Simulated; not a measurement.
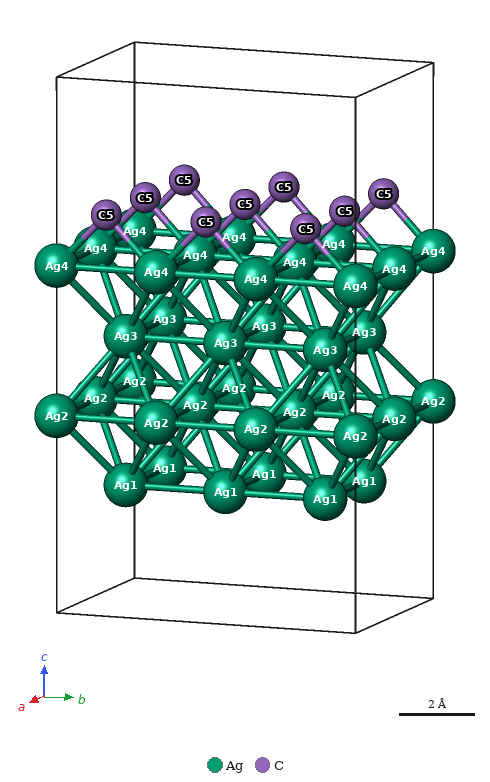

**Figure 1.** The input geometry (ball-and-stick view of the 2 × 3 repeat of the cell, with the vacuum cut short, seen slightly off an axis; atoms are numbered from 1 in the order of the input). Near neighbours in the crystal (not all of them lie inside the picture): Ag has 8 Ag at 2.87 Å; Ag has 12 Ag at 2.86 to 2.90 Å; Ag has 8 Ag at 2.87 to 2.90 Å and 2 C at 2.05 Å; C has 2 Ag at 2.05 Å.

# Ag$_{4}$C: single-point calculation

Ag$_{4}$C (slab, 5 atoms in the cell), computed with DFT, PBEsol, plane waves, PAW, no spin polarisation.

The structure derives from an entry of the Crystallography Open Database. Figures and captions count atoms from 1; the log counts them from 0 in places.

What the program printed:
```
band count auto-derived: 49 (N_el = 80.0; filled up to band 40; 48 by the electrons, moments and atoms)
Engine: dft, aarch64-unknown-linux-gnu
Pseudopotentials: kind: paw
Pseudopotential: Ag, paw, valence charge 19, recommended cutoff 480 eV (normal), Ag.paw
Pseudopotential: C, paw, valence charge 4, recommended cutoff 820 eV (normal), C.paw
Functional definition: PBEsol
  exchange = pbesol_x
  correlation = pbesol_c
Crystal: 5 atoms, lattice volume = 206.149 Å³
Basis set: ecut = 820 eV, 10981 PW (Γ), exchange–correlation on 54×54×480 points (8 copies of the dense FFT grid, shifted against one another)
Bands: 49, of which v1, the nominal top of the filled ones, is band 40 counted from 1 (39 counted from 0)
Symmetry: 4 space group operations
Space group: Pmm2 (ITA 25), of the structure as read, at distance tolerance 5.9e-5 Å
k-points: 36 of 100
Non-local potential: Ag, projectors of the file, l = 0: 3, l = 1: 2, l = 2: 2, l = 3: 2
Non-local potential: C, projectors of the file, l = 0: 2, l = 1: 2
PAW form: soft (Blöchl's): semilocal exchange-correlation on the pseudo side does not see the compensation charge
PAW frozen core: Ag, regenerated for the run's functional, and the local potential with it (the file was generated under x = pbe(κ = 0.804, μ = 0.2195149727645171), c = pbe(β = 0.06672455060314922))
PAW frozen core: C, regenerated for the run's functional, and the local potential with it (the file was generated under x = pbe(κ = 0.804, μ = 0.2195149727645171), c = pbe(β = 0.06672455060314922))
PAW one-centre angular grid: Ag, 590 points (default); XC on 64 Gauss nodes
PAW one-centre angular grid: C, 110 points (default); XC on 64 Gauss nodes
Initial density: superposition of atomic densities (neutral atoms: chi_scale 0, normalization atom)
Initial wavefunctions: pseudopotential atomic-orbital guess
Functional: x = pbesol(κ = 0.804, μ = 0.12345679012345678), c = pbesol(β = 0.046)
SCF iter   1: F=—  HF=-30388.075623 eV  |F-HF|=—  |Δ(HF+E_count)|=         —  Δρ=6.85e-2  dr2=3.47e1  ethr=3.10e-3  p=0.000 e·Å  D=5.17e-8 V/Å  ΔV_dip=-0.00 eV  dr2_dipole=1.01e1  V_vac-E_F(+/−)=5.39/5.39 eV  ⟨swp⟩=7.9  Hψ=7670  notcnv=0
efield: sawtooth ramp at fractional position 0.9701 (placed from the atoms, in the widest stretch of the axis that holds none; the zero of the levels goes with the place), width 0.0400; the density the first Hamiltonian is built on has a dipole p = 0.000 e·Å; the dipole correction subtracts the counter field D = 5.17e-8 V/Å, which shifts the + side's vacuum level by -0.00 eV against the − side's; the planar-averaged density in the ramp window peaks in size at 3.0e-7 e/Å³
preconditioner: auto → none  [metal: no gap  n_scr=46 (ndim 8)  ℏωp=17.9 eV  f_vac=0.581  sad-step TF]
SCF iter   2: F=—  HF=-30385.685961 eV  |F-HF|=—  |Δ(HF+E_count)|=    2.39e0  Δρ=2.67e-2  dr2=2.67e0  ethr=3.10e-3  p=-0.000 e·Å  D=-2.00e-7 V/Å  ΔV_dip=0.00 eV  dr2_dipole=1.13e-1  V_vac-E_F(+/−)=5.23/5.23 eV  ⟨swp⟩=3.3  Hψ=4407  notcnv=0  defer=116  κ⁻¹=1.0e0(r=1)
SCF iter   3: F=—  HF=-30386.140945 eV  |F-HF|=—  |Δ(HF+E_count)|=   4.55e-1  Δρ=2.05e-2  dr2=2.64e1  ethr=3.10e-3  p=-0.207 e·Å  D=-1.82e-1 V/Å  ΔV_dip=4.56 eV  dr2_dipole=1.30e1  V_vac-E_F(+/−)=6.61/2.06 eV  ⟨swp⟩=3.2  Hψ=3340  notcnv=0  defer=107  κ⁻¹=4.0e-1(r=2)
SCF iter   4: F=—  HF=-30385.317804 eV  |F-HF|=—  |Δ(HF+E_count)|=   8.23e-1  Δρ=1.06e-2  dr2=6.17e0  ethr=3.10e-3  p=-0.057 e·Å  D=-5.03e-2 V/Å  ΔV_dip=1.26 eV  dr2_dipole=2.54e0  V_vac-E_F(+/−)=6.19/4.92 eV  ⟨swp⟩=2.7  Hψ=3446  notcnv=0  defer=129  κ⁻¹=7.0e-3(r=3)
SCF iter   5: F=—  HF=-30385.176839 eV  |F-HF|=—  |Δ(HF+E_count)|=   1.41e-1  Δρ=7.90e-3  dr2=8.25e-1  ethr=3.10e-3  p=-0.076 e·Å  D=-6.66e-2 V/Å  ΔV_dip=1.67 eV  dr2_dipole=6.29e-2  V_vac-E_F(+/−)=6.56/4.89 eV  ⟨swp⟩=2.3  Hψ=2058  notcnv=0  defer=128  κ⁻¹=1.0e-3(r=4)
SCF iter   6: F=—  HF=-30385.105438 eV  |F-HF|=—  |Δ(HF+E_count)|=   7.14e-2  Δρ=2.66e-3  dr2=5.23e-2  ethr=1.03e-3  p=-0.086 e·Å  D=-7.51e-2 V/Å  ΔV_dip=1.88 eV  dr2_dipole=1.44e-2  V_vac-E_F(+/−)=6.55/4.67 eV  ⟨swp⟩=2.1  Hψ=2221  notcnv=0  defer=134  κ⁻¹=3.5e-4(r=5)
SCF iter   7: F=—  HF=-30385.096063 eV  |F-HF|=—  |Δ(HF+E_count)|=   9.38e-3  Δρ=1.26e-3  dr2=4.66e-3  ethr=6.54e-5  p=-0.097 e·Å  D=-8.48e-2 V/Å  ΔV_dip=2.13 eV  dr2_dipole=1.44e-5  V_vac-E_F(+/−)=6.62/4.50 eV  ⟨swp⟩=2.6  Hψ=2718  notcnv=0  defer=140  κ⁻¹=4.7e-5(r=6)
SCF iter   8: F=—  HF=-30385.095082 eV  |F-HF|=—  |Δ(HF+E_count)|=   9.80e-4  Δρ=6.55e-4  dr2=1.71e-3  ethr=5.83e-6  p=-0.097 e·Å  D=-8.51e-2 V/Å  ΔV_dip=2.13 eV  dr2_dipole=1.74e-4  V_vac-E_F(+/−)=6.61/4.48 eV  ⟨swp⟩=2.5  Hψ=2650  notcnv=0  defer=140  κ⁻¹=4.8e-6(r=7)
SCF iter   9: F=—  HF=-30385.094845 eV  |F-HF|=—  |Δ(HF+E_count)|=   2.37e-4  Δρ=2.48e-4  dr2=1.20e-4  ethr=2.14e-6  p=-0.098 e·Å  D=-8.63e-2 V/Å  ΔV_dip=2.16 eV  dr2_dipole=2.10e-6  V_vac-E_F(+/−)=6.62/4.45 eV  ⟨swp⟩=2.2  Hψ=2230  notcnv=0  defer=140  κ⁻¹=6.0e-7(r=8)
SCF iter  10: F=—  HF=-30385.094829 eV  |F-HF|=—  |Δ(HF+E_count)|=   1.59e-5  Δρ=8.39e-5  dr2=9.69e-6  ethr=1.50e-7  p=-0.099 e·Å  D=-8.65e-2 V/Å  ΔV_dip=2.17 eV  dr2_dipole=7.69e-8  V_vac-E_F(+/−)=6.61/4.44 eV  ⟨swp⟩=2.8  Hψ=2796  notcnv=0  defer=140  κ⁻¹=1.5e-7(r=8)
SCF iter  11: F=—  HF=-30385.095115 eV  |F-HF|=—  |Δ(HF+E_count)|=   2.86e-4  Δρ=3.02e-5  dr2=1.66e-6  ethr=1.21e-8  p=-0.099 e·Å  D=-8.67e-2 V/Å  ΔV_dip=2.17 eV  dr2_dipole=4.21e-8  V_vac-E_F(+/−)=6.62/4.44 eV  ⟨swp⟩=3.1  Hψ=2966  notcnv=0  defer=140  κ⁻¹=4.6e-8(r=8)
SCF iter  12: F=—  HF=-30385.095115 eV  |F-HF|=—  |Δ(HF+E_count)|=   3.89e-8  Δρ=1.32e-5  dr2=3.18e-7  ethr=2.07e-9  p=-0.099 e·Å  D=-8.67e-2 V/Å  ΔV_dip=2.18 eV  dr2_dipole=2.58e-8  V_vac-E_F(+/−)=6.62/4.44 eV  ⟨swp⟩=2.8  Hψ=2696  notcnv=0  defer=140  κ⁻¹=5.2e-8(r=8)
SCF iter  13: F=-30385.095115 eV  HF=-30385.095115 eV  |F-HF|=4.19e-8  |Δ(HF+E_count)|=   1.60e-8  Δρ=3.80e-6  dr2=3.72e-8  ethr=1.25e-10  p=-0.099 e·Å  D=-8.68e-2 V/Å  ΔV_dip=2.18 eV  dr2_dipole=1.12e-8  V_vac-E_F(+/−)=6.62/4.44 eV  ⟨swp⟩=12.6  Hψ=9617  notcnv=0
SCF 1 converged in 13 iterations: F = -30385.095115 eV  dr2 = 3.72e-8
  greatest PAW one-centre occupation: 0.999 electrons in one spin orbital (limit 2), on the Ag atom at site 3 (counted from 0), in its partial waves of l = 0
```

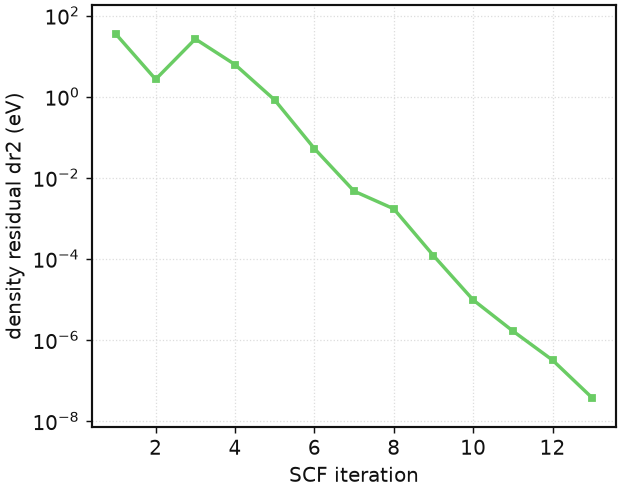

**Figure 2.** Convergence of the self-consistent field: density residual dr2 against the SCF iteration. The residual comes down, with one marked jump up, by a factor of about 10, at step 3.

```
SCF converged after 13 iterations
Stability not checked: this state was not tested for a lower state beside it, because the mixer in use, unlike msr1, does not test its closes by its own steps (another_mixer; see scf.mixing.algorithm and scf.lower_state_search)
Free energy (F): -30385.095115 eV
Harris-Foulkes:  -30385.095115 eV  (|F-HF|=4.19e-8)
Internal energy: -30385.095115 eV  (E = F + TS)
E sigma→0 (E₀):  -30385.095115 eV
Fermi energy:    3.108164 eV
Dipole field:    D = -0.086629 V/Å  (p = -0.098692 e·Å, saw-weighted, corrected)
Work function:   Φ+ = 6.6143 eV   Φ− = 4.4416 eV
Levels:          The Fermi level and band energies are counted from a zero that moves with the ramp; work functions are not
--- Per-component energies (eV) ---
  E_band       = -2038.399436
  E_kinetic    = 2311.479451
  E_local      = -138308.784493  (includes V_loc(G=0)·N_el)
  E_nonlocal   = 798.402197
  E_hartree    = 66821.458947
  E_xc         = -653.825427
  E_vxc        = -840.813854  (∫ρ·V_xc dr)
  E_paw        = -14531.206714  (= ΣΔE_a)
  E_vpaw       = 361.973832  (= ΣTr[D̂ρ^β])
  E_aug_tail   = -0.000011  (compensation charges beyond the density's cutoff)
  E_efield     = 0.004275  (sawtooth field / dipole correction)
  E_vefield    = -3.575862  (∫n·V_field dr)
  E_ewald      = 53176.071373
  E_core_change = 1.305289  (= ΣΔE_core)
  E_smearing   = -0.000000  (= −TS)
  E_closure    = 0.000000  (closes the sum)
  Σ components = -30385.095115   (vs F -30385.095115, Δ=0.00e0)
--- Forces (eV/Å), atoms counted from 1 ---
  atom   1  Ag     0.00000000     0.00000000     0.11676351
  atom   2  Ag     0.00000000     0.00000000    -0.12968029
  atom   3  Ag     0.00000000     0.00000000    -0.00577593
  atom   4  Ag     0.00000000     0.00000000     0.04949059
  atom   5  C      0.00000000     0.00000000    -0.03078066
  max |Σ_I F_I| component: 1.72e-5 eV/Å
--- Band table (eV; the first three rows and the last of 36) ---
  k-point 0: bands = ["-89.8065", "-88.7926", "-88.7793", "-88.4947", "-53.3363", "-53.3080", "-53.0486", "-52.3190", "-52.2352", "-52.2329", "-52.2326", "-52.1993", "-52.1947", "-51.9644", "-51.9428", "-51.9398", "-8.2251", "-4.2721", "-3.6715", "-3.3610", "-3.1552", "-2.9578", "-2.7657", "-2.7030", "-2.3341", "-1.8463", "-1.8412", "-1.3524", "-1.2728", "-1.0974", "-1.0151", "-0.7279", "-0.5513", "-0.4899", "-0.4369", "-0.0713", "0.1970", "0.2014", "0.2138", "0.7089", "2.7443", "4.1064", "5.3244", "5.7997", "7.5109", "8.7840", "9.4665", "10.4496", "10.6667"]
  k-point 1: bands = ["-89.8059", "-88.7916", "-88.7790", "-88.4941", "-53.3459", "-53.3069", "-53.0478", "-52.3171", "-52.2498", "-52.2336", "-52.2255", "-52.2036", "-52.1994", "-51.9638", "-51.9516", "-51.9392", "-8.1275", "-4.1157", "-3.5286", "-3.3307", "-3.0859", "-2.8548", "-2.7928", "-2.5650", "-2.2364", "-1.8134", "-1.7590", "-1.5027", "-1.3345", "-1.1459", "-0.9463", "-0.7908", "-0.6511", "-0.5810", "-0.3493", "-0.1615", "-0.0960", "0.1324", "0.2550", "1.1055", "2.9068", "4.4885", "5.3587", "5.3903", "7.6960", "8.9614", "9.6615", "10.5987", "10.8897"]
  k-point 2: bands = ["-89.8042", "-88.7890", "-88.7783", "-88.4925", "-53.3710", "-53.3042", "-53.0459", "-52.3134", "-52.2753", "-52.2296", "-52.2292", "-52.2214", "-52.1999", "-51.9746", "-51.9621", "-51.9376", "-7.8833", "-3.7998", "-3.2572", "-3.1781", "-3.0054", "-2.6927", "-2.4766", "-2.3806", "-1.7720", "-1.7340", "-1.6710", "-1.5485", "-1.5018", "-1.2154", "-1.2119", "-0.8711", "-0.8303", "-0.6174", "-0.4055", "-0.2870", "-0.0511", "0.0562", "0.2589", "1.6319", "3.1196", "4.5094", "5.5521", "5.5904", "8.2480", "9.4838", "10.1921", "10.4247", "11.0647"]
  k-point 35: bands = ["-89.7936", "-88.7733", "-88.7725", "-88.4818", "-53.4274", "-53.2887", "-53.1308", "-52.3304", "-52.3271", "-52.2776", "-52.2728", "-52.2639", "-52.2494", "-52.0276", "-52.0245", "-51.9544", "-6.5690", "-3.7666", "-3.3255", "-3.1495", "-3.0376", "-2.9321", "-2.5255", "-2.5047", "-1.9927", "-1.9363", "-1.3765", "-0.7697", "-0.5730", "-0.4305", "-0.1245", "-0.0818", "0.0238", "0.1721", "0.4434", "0.4640", "0.6953", "2.4837", "2.6623", "3.5703", "5.3737", "6.0724", "7.2786", "8.6938", "9.6700", "9.9902", "10.1247", "10.3934", "10.4811"]
```

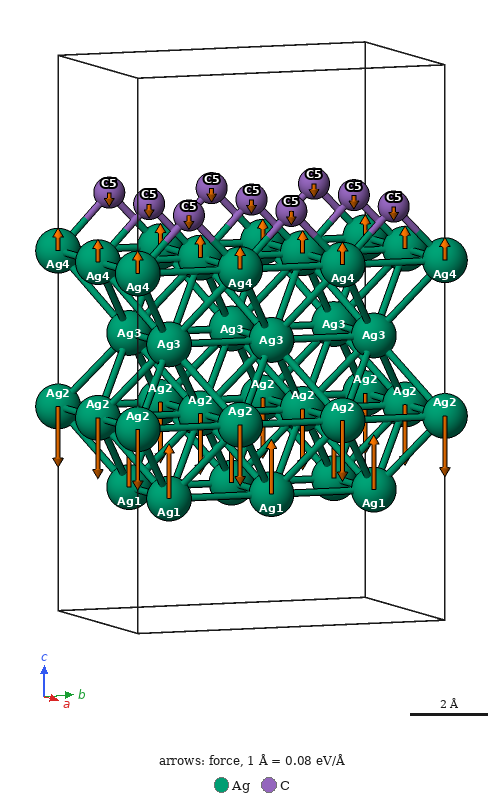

**Figure 3.** Forces on the atoms as orange arrows (ball-and-stick view of the 2 × 3 repeat of the cell, with the vacuum cut short, seen slightly off an axis; atoms are numbered from 1 in the order of the input); the smallest are left out. The largest act on Ag2 (0.13 eV/Å); Ag1 (0.12 eV/Å); Ag4 (0.05 eV/Å). The geometry is not a stationary point of this energy.

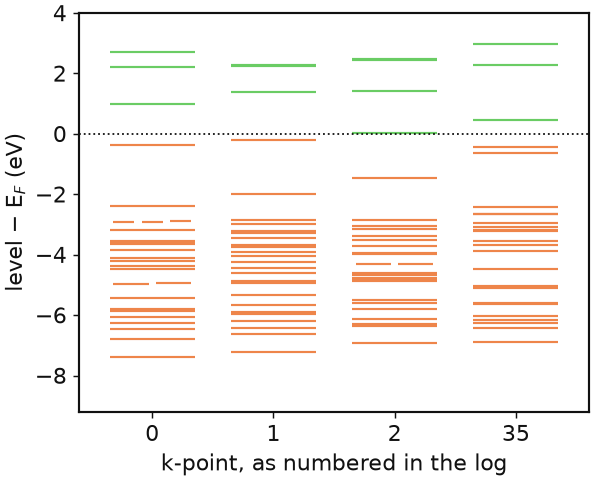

**Figure 4.** Kohn–Sham levels near the Fermi level (dotted) at the few k-points that the log prints; levels within 0.02 eV of each other stand side by side. The system is metallic on the full mesh.

This output came from the following input.

Input file:
```yaml
crystal:
  lattice:
    - [2.866903682, 0.0, 0.0]
    - [0.0, 2.866903682, 0.0]
    - [0.0, 0.0, 25.0816211037]
  atoms:
    - { symbol: Ag, position: [0.5, 0.5, 0.3388935654] }
    - { symbol: Ag, position: [0.0, 0.0, 0.4197179677] }
    - { symbol: Ag, position: [0.5, 0.5, 0.50028504] }
    - { symbol: Ag, position: [0.0, 0.0, 0.5827749548] }
    - { symbol: C, position: [0.0, 0.5, 0.641269447] }
kpoints:
  mp_grid: { grid: [10, 10, 1] }
hamiltonian:
  xc: pbesol
  pseudopotentials: { kind: paw, source: dft }
scf:
  occupations: { method: tetrahedron_uncorrected }
output:
  forces: true
  eigenvalues: true
efield:
  axis: 3
  dipole_correction: true
  ramp_width: 0.04
```

Launch command:
```bash
dft run input.yaml --threads 2 --pin off --max-ram 5120MiB --backend cpu --events-out ev --progress --plain --runs-dir out
```

Results in brief:

| quantity | value |
| --- | --- |
| outcome | converged |
| electrons treated | 80 |
| free energy | −30385.0951 eV |
| Fermi energy | 3.108 eV |
| gap on the k-point mesh | none (metallic) |
| largest force (length of the vector) | 0.130 eV/Å |
| hardware | 2 threads of Arm Neoverse V1, 24 GiB of memory available, shared host |
| wall time | 54 s (CPU time 1.8 min) |
| peak memory | 1 GiB |

Notes:

Settings chosen away from the usual ones: scf.occupations.width removed; scf.occupations.method set to tetrahedron_uncorrected (from gaussian); hamiltonian.pseudopotentials set to {"kind": "paw", "source": "dft"}; basis.ecutwfc removed.
